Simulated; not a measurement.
# Neighbours in BiPd, shell by shell

BiPd in the hexagonal space group P6₃/mmc; a = 4.254 Å and c = 5.642 Å. The picture shows the structure after relaxing cell and atoms with PBEsol.

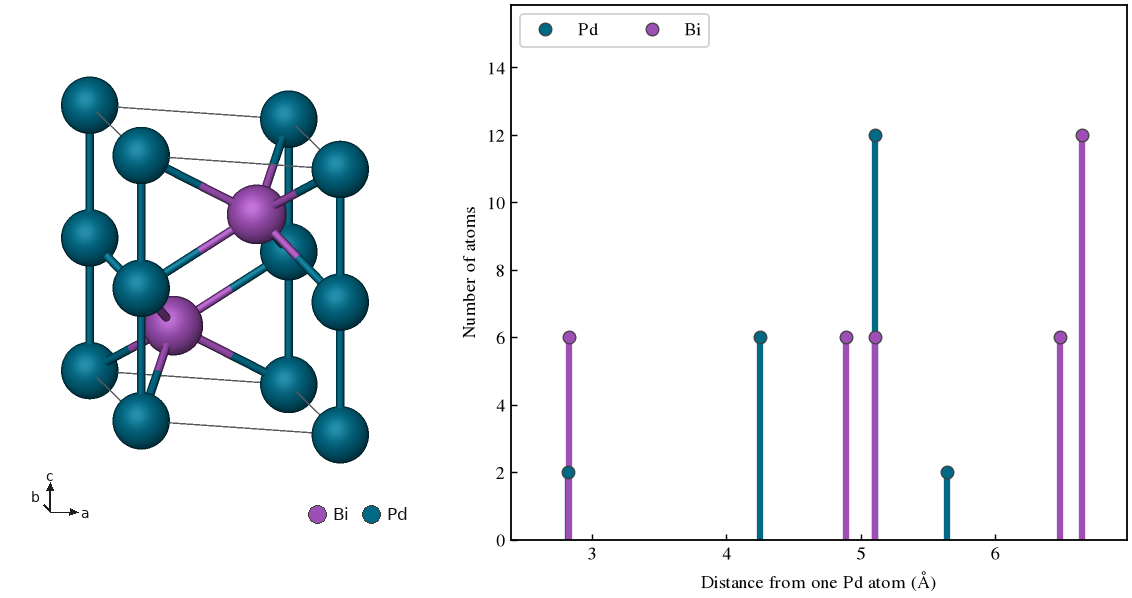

Counting outward from one Pd, the atoms come in shells: 2 Pd at 2.82 Å, 6 Bi at 2.83 Å, 6 Pd at 4.25 Å and 6 Bi at 4.89 Å. A pair distribution function has its peaks at these distances, each broadened by the atoms' motion. The nearest atoms are Pd themselves.

| distance (Å) | element | atoms |
| --- | --- | --- |
| 2.821 | Pd | 2 |
| 2.832 | Bi | 6 |
| 4.254 | Pd | 6 |
| 4.893 | Bi | 6 |
| 5.104 | Pd | 12 |
| 5.110 | Bi | 6 |
| 5.642 | Pd | 2 |
| 6.483 | Bi | 6 |
| 6.649 | Bi | 12 |

Cost of the run (cell relaxation, PBEsol, BiPd, 4 atoms, k-mesh 10×10×7, cutoff 420 eV): 73 s of wall time on 1 thread of Arm Neoverse N1, shared host.
